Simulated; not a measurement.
# MgO: crystal structure

Periclase (MgO), cubic, space group Fm3̄m (No. 225), a = 4.214 Å. Cell and atoms were relaxed with PBEsol.

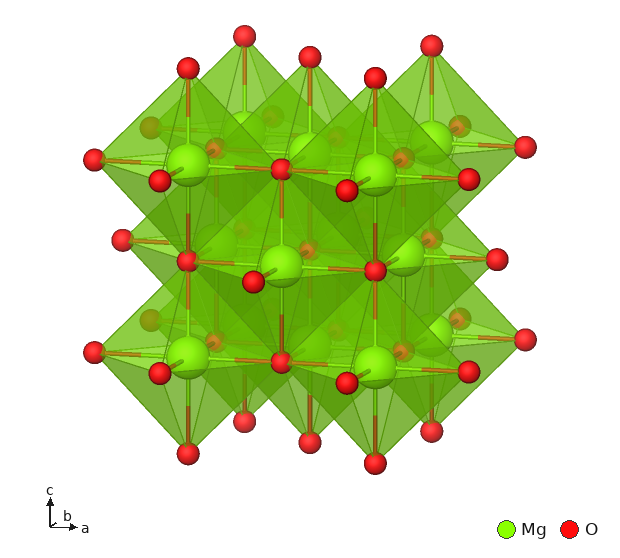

The Mg atoms sit inside the shaded polyhedra. The frame is the conventional cell. Atoms beyond the cell are drawn where they complete the neighbours of those inside.

Around each Mg lie six O, at the corners of a regular octahedron, 2.11 Å away. The MgO₆ octahedra share edges and corners with one another. Each O is bound to six Mg. Taken together, the bonds run through the whole crystal in three dimensions.

With 4 formula units in a cell of 74.8 Å³ the density is 3.58 g/cm³.

Run time: 2.4 s on 1 × NVIDIA GB200 with 16 threads of Arm Neoverse V2, shared host (cell relaxation, PBEsol, MgO, 2 atoms, k-mesh 10×10×10, cutoff 420 eV).
